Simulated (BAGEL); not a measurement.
**CsBr (SMILES [Br][Cs]): a chain of runs**

Aim: a structure relaxation (HF/ANO-RCC-VDZP), then the energy (RI-MP2/ANO-RCC-VDZP) of CsBr. 

Program for the calculation: BAGEL 1.2.2.

9 further runs of the same task are left out: 2 that didn't finish, 7 set aside as unsound or not needed.

**Measured values to compare with.**

From Huber and Herzberg, Constants of Diatomic Molecules, for the gas: bond length 3.07225 Å.

How close the calculation comes is told below.

### 1 The system as given

CsBr: 2 atoms, total charge 0, spin state singlet. SMILES: `[Br][Cs]`. All atoms were displaced at random from a relaxed shape. The run starts from this shape.

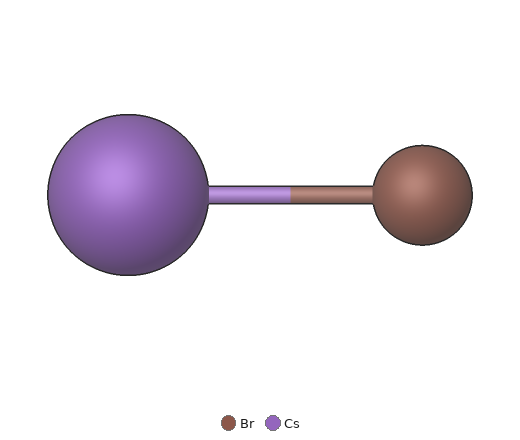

The structure, seen from a chosen angle (bromine brown, caesium purple).

### 2 A geometry optimisation at HF/ANO-RCC-VDZP (DKH2, density fitting with AutoAux) (run 1)

Contents of calc.json:

```json
{ "bagel": [

{
  "title": "molecule",
  "basis": "ano-rcc-vdzp.json",
  "df_basis": "ano-rcc-vdzp-autoaux.json",
  "angstrom": "true",
  "dkh": "true",
  "geometry": [
    { "atom": "Br", "xyz": [   -0.027878,   -0.109840,   -0.013442 ] },
    { "atom": "Cs", "xyz": [    0.005300,   -0.055504,    3.081834 ] }
  ]
},
{
  "title": "optimize",
  "internal": "false",
  "maxiter": 40,
  "method": [
    { "title": "hf" }
  ]
}

]}
```

The basis set ANO-RCC-VDZP is read from a file made from the Basis Set Exchange's data (not shown).

Run with:

```bash
$ BAGEL_NUM_THREADS=1 BAGEL calc.json > calc.out
```

The log of the run:

```text
* using 1 threads per process

  ===============================================================
  ===============================================================

  *** Geometry ***

  { "atom" : "Br", "xyz" : [     -0.052682,     -0.207568,     -0.025402 ] },
  { "atom" : "Cs", "xyz" : [      0.010016,     -0.104887,      5.823822 ] },

  Number of auxiliary basis functions:      964

  Since a DF basis is specified, we compute 2- and 3-index integrals:
    o Being stored without compression. Storage requirement is 0.042 GB

  Number of basis functions:       74
  Number of electrons      :       90

    * METHOD: MOLECULE                             2.35

    * Use approximate Hessian for optimization

  *** RHF ***

  === Nuclear Repulsion ===
   329.0338964298

      * DIIS with orbital gradients will be used.

  === RHF iteration (ano-rcc-vdzp.json) ===
      0     -10385.17166124          0.00993331           0.35
      1     -10385.23579808          0.00341501           0.38
      2     -10385.24214821          0.00038816           0.37
      3     -10385.24226263          0.00006579           0.34
      4     -10385.24226857          0.00001463           0.31
      5     -10385.24226895          0.00000273           0.30
      6     -10385.24226896          0.00000038           0.33
      7     -10385.24226896          0.00000010           0.29
      8     -10385.24226896          0.00000003           0.31
      9     -10385.24226896          0.00000001           0.29
    * SCF iteration converged.

    * Permanent dipole moment:
           (   -0.051782,    -0.084803,    -4.830867) a.u.

  * Nuclear energy gradient

    o Atom   0
        x          0.0001371333
        y          0.0002245848
        z          0.0127935819
    o Atom   1
        x         -0.0001371333
        y         -0.0002245839
        z         -0.0127936118
  * Gradient computed with                             18.84

  === Convergence status ===

                         Maximum     Tolerance   Converged?
  * Gradient            0.012794      0.000010           No
  * Displacement        0.012789      0.000040           No
  * Energy change  -10385.242269      0.000001           No

  *** Geometry optimization started ***
     iter         energy               grad rms       time

      1     -10385.24226896          0.00738795       24.00
      2     -10385.24257899          0.00660961       24.28
      3     -10385.24396850          0.00125344       24.79
      4     -10385.24403250          0.00024903       22.04
      5     -10385.24403530          0.00001268       23.80
      6     -10385.24403530          0.00000015       31.08

  *** Geometry ***

  { "atom" : "Br", "xyz" : [     -0.054650,     -0.210791,     -0.209030 ] },
  { "atom" : "Cs", "xyz" : [      0.011268,     -0.102836,      5.940676 ] },

    * METHOD: OPTIMIZE                           150.02

  ===============================================================
```

Run time: 2.5 min. Hardware: 1 thread of Intel Xeon Platinum 8488C (Sapphire Rapids), shared host; peak memory 0.54 GiB.

Steps, from the record of the run:

| step | energy from the first frame kept (eV) | largest force (eV/Å) |
| --- | --- | --- |
| 0 | 0.0000 | 0.6580 |
| 1 | -0.0084 | 0.5887 |
| 2 | -0.0462 | 0.1116 |
| 3 | -0.0480 | 0.0222 |
| 4 | -0.0481 | 0.0011 |
| 5 | -0.0481 | 0.0000 |

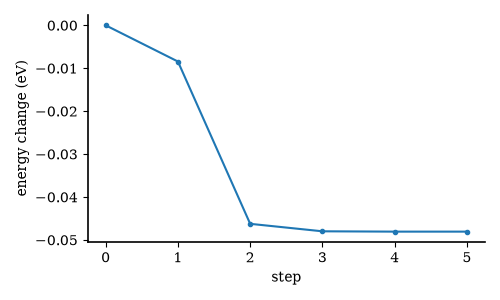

Energy along the run.

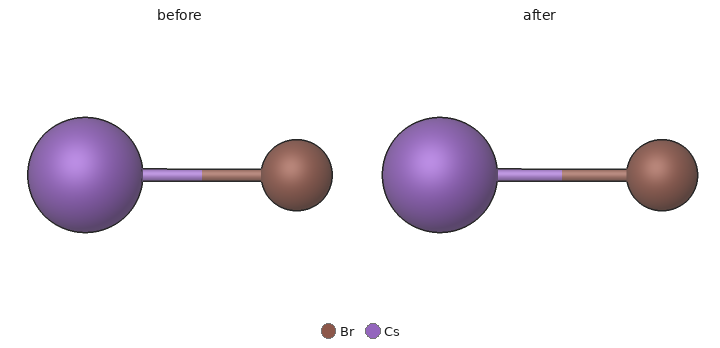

Before and after, at one scale.

After the run. Bond lengths: Br1–Cs2 3.255 Å.

### 3 A single-point energy at RI-MP2/ANO-RCC-VDZP (DKH2, density fitting with AutoAux) (run 2)

Contents of input.json:

```json
{ "bagel": [

{
  "title": "molecule",
  "basis": "ano-rcc-vdzp.json",
  "df_basis": "ano-rcc-vdzp-autoaux.json",
  "angstrom": true,
  "dkh": true,
  "geometry": [
    { "atom": "Br", "xyz": [   -0.028920,   -0.111546,   -0.110614 ] },
    { "atom": "Cs", "xyz": [    0.005963,   -0.054418,    3.143670 ] }
  ]
},
{
  "title": "hf"
},
{
  "title": "mp2",
  "ncore": 32
}

]}
```

The basis set ANO-RCC-VDZP is read from a file made from the Basis Set Exchange's data (not shown).

Run with:

```bash
$ BAGEL_NUM_THREADS=1 BAGEL input.json > input.out
```

The log of the run:

```text
* using 1 threads per process

  ===============================================================
  ===============================================================

  *** Geometry ***

  { "atom" : "Br", "xyz" : [     -0.054651,     -0.210791,     -0.209030 ] },
  { "atom" : "Cs", "xyz" : [      0.011268,     -0.102835,      5.940675 ] },

  Number of auxiliary basis functions:      964

  Since a DF basis is specified, we compute 2- and 3-index integrals:
    o Being stored without compression. Storage requirement is 0.042 GB

  Number of basis functions:       74
  Number of electrons      :       90

    * METHOD: MOLECULE                             1.73

  *** RHF ***

  === Nuclear Repulsion ===
   312.9569259946

      * DIIS with orbital gradients will be used.

  === RHF iteration (ano-rcc-vdzp.json) ===
      0     -10385.17414768          0.00988768           0.36
      1     -10385.23764759          0.00338757           0.28
      2     -10385.24391641          0.00038287           0.36
      3     -10385.24402895          0.00006490           0.44
      4     -10385.24403487          0.00001480           0.44
      5     -10385.24403527          0.00000281           0.45
      6     -10385.24403529          0.00000041           0.45
      7     -10385.24403529          0.00000012           0.37
      8     -10385.24403529          0.00000004           0.37
      9     -10385.24403529          0.00000001           0.35
    * SCF iteration converged.

    * Permanent dipole moment:
           (   -0.055551,    -0.090976,    -5.182429) a.u.

    * METHOD: HF                                   5.88

  *** RHF ***

  === Nuclear Repulsion ===
   312.9569259946

      * DIIS with orbital gradients will be used.

  === RHF iteration (ano-rcc-vdzp.json) ===
      0     -10385.24403529          0.00000000           0.34
    * SCF iteration converged.

    * Permanent dipole moment:
           (   -0.055551,    -0.090976,    -5.182428) a.u.

  === DF-MP2 calculation ===

    * freezing 32 orbitals
    * 3-index integral transformation done
    * assembly done

      MP2 correlation energy:   -0.1933578881      0.05

      MP2 total energy:       -10385.4373931757

    * METHOD: MP2                                  1.07

  ===============================================================
```

Wall time 9.3 s (1 thread of Intel Xeon Platinum 8488C (Sapphire Rapids), shared host); peak memory 0.22 GiB.

### 4 Outcome

```
                                                                quantity            value
                         run 1, HF/ANO-RCC-VDZP: total energy at the end  -10385.24404 Eh
                                     run 1, HF/ANO-RCC-VDZP: bond length          3.255 Å
                                run 2, RI-MP2/ANO-RCC-VDZP: total energy  -10385.43739 Eh
run 2, RI-MP2/ANO-RCC-VDZP: correlation energy (32 core orbitals frozen)       -193.4 mEh
```

**Reading.** The optimisation (run 1, HF/ANO-RCC-VDZP) took 6 steps and changed the energy by -0.048 eV. At HF/ANO-RCC-VDZP: The measured bond length is 3.072 Å (Huber and Herzberg, Constants of Diatomic Molecules); the computed value is 0.183 Å (6 %) too high.
